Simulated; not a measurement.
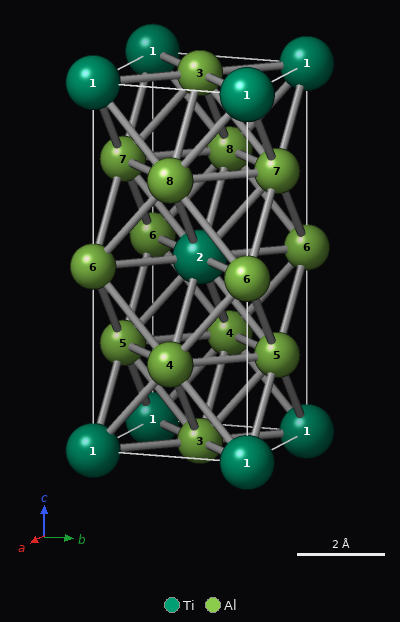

Fig. 1: The input geometry (ball-and-stick view of the cell of the calculation, seen slightly off an axis; atoms are numbered from 1 in the order of the input).

## Single-point calculation of TiAl$_{3}$

TiAl$_{3}$ (I4/mmm, 8 atoms in the cell), computed with DFT, PBE, plane waves, PAW, no spin polarisation.

The structure derives from a Materials Project entry. Figures and captions count atoms from 1; the log counts them from 0 in places.

**Log**
```
Engine: dft, x86_64-unknown-linux-gnu
Pseudopotentials: kind: paw
Pseudopotential: Ti, paw, valence charge 12, recommended cutoff 420 eV (normal), Ti.paw
Pseudopotential: Al, paw, valence charge 3, recommended cutoff 420 eV (normal), Al.paw
Functional definition: PBE
  parameter kappa = 0.804
  parameter beta = 0.06672455060314922
  exchange = pbe_x(kappa = kappa, mu = beta*pi^2/3)
  correlation = pbe_c(beta = beta)
Crystal: 8 atoms, lattice volume = 125.474 Å³
Basis set: ecut = 420 eV, 2429 PW (Γ), exchange–correlation on 54×54×120 points (8 copies of the dense FFT grid, shifted against one another)
Bands: 29, of which v1, the nominal top of the filled ones, is band 21 counted from 1 (20 counted from 0)
Symmetry: 32 space group operations
Space group: I4/mmm (ITA 139), of the structure as read, at distance tolerance 5.0e-5 Å
k-points: 63 of 400
Non-local potential: Ti, projectors of the file, l = 0: 3, l = 1: 2, l = 2: 3, l = 3: 1
Non-local potential: Al, projectors of the file, l = 0: 2, l = 1: 2, l = 2: 1
PAW form: soft (Blöchl's): semilocal exchange-correlation on the pseudo side does not see the compensation charge
PAW one-centre angular grid: Ti, 590 points (default); XC on 64 Gauss nodes
PAW one-centre angular grid: Al, 110 points (default); XC on 64 Gauss nodes
Initial density: superposition of atomic densities (neutral atoms: chi_scale 0, normalization atom), corrected by the library's trained network
Initial wavefunctions: pseudopotential atomic-orbital guess
Functional: x = pbe(κ = 0.804, μ = 0.2195149727645171), c = pbe(β = 0.06672455060314922)
SCF iter   1: F=—  HF=-8227.439717 eV  |F-HF|=—  |Δ(HF+E_count)|=         —  Δρ=2.94e-3  dr2=1.64e-2  ethr=1.77e-3  ⟨swp⟩=6.6  Hψ=9010  notcnv=0
preconditioner: auto → Kerker (q_TF=auto, 2.273 Å⁻¹)  [metal: no gap  n_scr=26 (ndim 8)  ℏωp=16.9 eV  f_vac=0.000]
SCF iter   2: F=—  HF=-8227.437698 eV  |F-HF|=—  |Δ(HF+E_count)|=   2.02e-3  Δρ=1.60e-3  dr2=2.90e-3  ethr=3.90e-5  ⟨swp⟩=3.0  Hψ=3340  notcnv=0  defer=120
SCF iter   3: F=—  HF=-8227.437438 eV  |F-HF|=—  |Δ(HF+E_count)|=   2.60e-4  Δρ=8.26e-4  dr2=8.77e-4  ethr=6.90e-6  ⟨swp⟩=2.5  Hψ=2699  notcnv=0  defer=121
SCF iter   4: F=—  HF=-8227.437366 eV  |F-HF|=—  |Δ(HF+E_count)|=   7.17e-5  Δρ=2.50e-4  dr2=7.48e-5  ethr=2.09e-6  ⟨swp⟩=2.3  Hψ=2473  notcnv=0  defer=121
SCF iter   5: F=—  HF=-8227.437444 eV  |F-HF|=—  |Δ(HF+E_count)|=   7.79e-5  Δρ=3.54e-5  dr2=1.88e-6  ethr=1.78e-7  ⟨swp⟩=2.8  Hψ=2882  notcnv=0  defer=121
SCF iter   6: F=-8227.437444 eV  HF=-8227.437444 eV  |F-HF|=1.52e-8  |Δ(HF+E_count)|=   4.46e-7  Δρ=4.24e-6  dr2=2.81e-8  ethr=2.38e-10  ⟨swp⟩=4.9  Hψ=7727  notcnv=0
SCF 1 converged in 6 iterations: F = -8227.437444 eV  dr2 = 2.81e-8
  greatest PAW one-centre occupation: 0.999 electrons in one spin orbital (limit 2), on the Ti atom at site 1 (counted from 0), in its partial waves of l = 0
SCF converged after 6 iterations
Free energy (F): -8227.437444 eV
Harris-Foulkes:  -8227.437444 eV  (|F-HF|=1.52e-8)
Internal energy: -8227.435457 eV  (E = F + TS)
E sigma→0 (E₀):  -8227.437444 eV
Entropy (-TS):   -0.001986 eV (-0.248 meV/atom)
Fermi energy:    9.659589 eV
--- Per-component energies (eV) ---
  E_band       = -301.248550
  E_kinetic    = 688.441566
  E_local      = -2381.564803  (includes V_loc(G=0)·N_el)
  E_nonlocal   = 80.813741
  E_hartree    = 1049.732894
  E_xc         = -436.622320
  E_vxc        = -421.969325  (∫ρ·V_xc dr)
  E_paw        = -4901.602518  (= ΣΔE_a)
  E_vpaw       = -366.441838  (= ΣTr[D̂ρ^β])
  E_aug_tail   = 0.000225  (compensation charges beyond the density's cutoff)
  E_ewald      = -2326.634242
  E_smearing   = -0.001986  (= −TS)
  E_closure    = -0.000000  (closes the sum)
  Σ components = -8227.437444   (vs F -8227.437444, Δ=0.00e0)
--- Forces (eV/Å), atoms counted from 1 ---
  atom   1  Ti     0.00000000    -0.00000000     0.00000000
  atom   2  Ti     0.00000000    -0.00000000    -0.00000000
  atom   3  Al     0.00000000    -0.00000000     0.00000000
  atom   4  Al     0.00000000    -0.00000000     0.00000000
  atom   5  Al     0.00000000     0.00000000     0.00000000
  atom   6  Al     0.00000000     0.00000000     0.00000000
  atom   7  Al     0.00000000    -0.00000000     0.00000000
  atom   8  Al     0.00000000     0.00000000     0.00000000
  max |Σ_I F_I| component: 2.43e-17 eV/Å
--- Stress (GPa, compression-positive) ---
        2.834799      -0.000000       0.000000
        0.000000       2.834799       0.000000
        0.000000       0.000000      -0.063048
  P = ⅓ Tr σ = 1.8689 GPa (18.689 kbar)
--- Band table (eV; the first three rows and the last of 63) ---
  k-point 0: bands = ["-46.7472", "-46.7471", "-23.0680", "-23.0680", "-23.0678", "-23.0678", "-22.9972", "-22.9944", "-0.4396", "1.1287", "2.0605", "6.6862", "6.9346", "7.7282", "8.2901", "8.4965", "8.4965", "8.8264", "8.8264", "9.4316", "10.3980", "10.3980", "10.5290", "10.6377", "11.4842", "11.4842", "11.9098", "12.2006", "12.7220"]
  k-point 1: bands = ["-46.7472", "-46.7471", "-23.0679", "-23.0679", "-23.0678", "-23.0678", "-22.9968", "-22.9948", "-0.3146", "0.6317", "2.7631", "5.3221", "7.7962", "8.1891", "8.2966", "8.5334", "8.5334", "8.7619", "8.7619", "9.4899", "10.5445", "10.5449", "10.5449", "10.6213", "11.2900", "11.2900", "11.5176", "12.2127", "12.4660"]
  k-point 2: bands = ["-46.7471", "-46.7471", "-23.0679", "-23.0679", "-23.0679", "-23.0679", "-22.9958", "-22.9958", "0.0536", "0.0536", "3.9528", "3.9528", "7.9769", "7.9769", "8.6348", "8.6348", "8.6348", "8.6348", "9.3510", "9.3510", "10.5824", "10.5824", "10.8980", "10.8980", "10.8980", "10.8980", "11.4036", "11.4036", "13.1424"]
  k-point 62: bands = ["-46.7445", "-46.7445", "-23.0929", "-23.0929", "-23.0929", "-23.0929", "-22.9901", "-22.9901", "3.9548", "3.9548", "4.9003", "4.9003", "4.9003", "4.9003", "5.4195", "5.4195", "7.8346", "7.8346", "7.8346", "7.8346", "8.4288", "8.4288", "10.4888", "10.4888", "11.4891", "11.4891", "11.6739", "11.6739", "12.7929"]
```

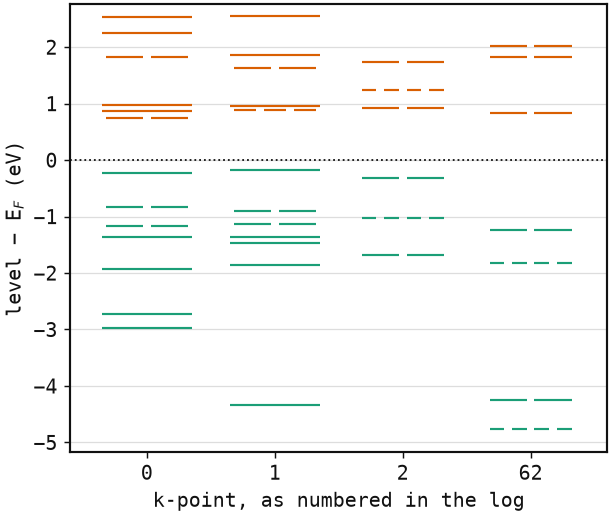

Fig. 2: Kohn–Sham levels near the Fermi level (dotted) at the few k-points that the log prints; levels within 0.02 eV of each other stand side by side. The system is metallic on the full mesh.

This output came from the following input.

**Input**
```yaml
crystal:
  lattice:
    - [3.8068933901, 0.0, 0.0]
    - [0.0, 3.8068933901, 0.0]
    - [0.0, 0.0, 8.6578714556]
  atoms:
    - { symbol: Ti, position: [0.0, 0.0, 0.0] }
    - { symbol: Ti, position: [0.5, 0.5, 0.5] }
    - { symbol: Al, position: [0.5, 0.5, 0.0] }
    - { symbol: Al, position: [0.0, 0.5, 0.25] }
    - { symbol: Al, position: [0.5, 0.0, 0.25] }
    - { symbol: Al, position: [0.0, 0.0, 0.5] }
    - { symbol: Al, position: [0.5, 0.0, 0.75] }
    - { symbol: Al, position: [0.0, 0.5, 0.75] }
basis:
  ecutwfc: 420
kpoints:
  mp_grid: { grid: [10, 10, 4] }
hamiltonian:
  xc: pbe
scf:
  occupations: { method: tetrahedron_uncorrected }
output:
  forces: true
  eigenvalues: true
  stress: true
```

Launch command:
```bash
dft run input.yaml --threads 1 --pin off --max-ram 2560MiB --backend cpu --events-out ev --progress --plain --runs-dir out
```

**Key numbers**

| quantity | value |
| --- | --- |
| outcome | converged |
| space group (tolerance 0.01 Å) | I4/mmm (139) |
| electrons treated | 42 |
| free energy | −8227.4374 eV |
| Fermi energy | 9.660 eV |
| gap on the k-point mesh | none (metallic) |
| pressure | 1.87 GPa |
| largest force (length of the vector) | under 0.001 eV/Å |
| hardware | 1 thread of Intel Xeon (Granite Rapids), 128 GiB of memory available, shared host |
| wall time | 6.6 s |
| peak memory | 0.49 GiB |

**Remarks**

Settings chosen away from the usual ones: scf.occupations.width removed; scf.occupations.method set to tetrahedron_uncorrected (from gaussian).
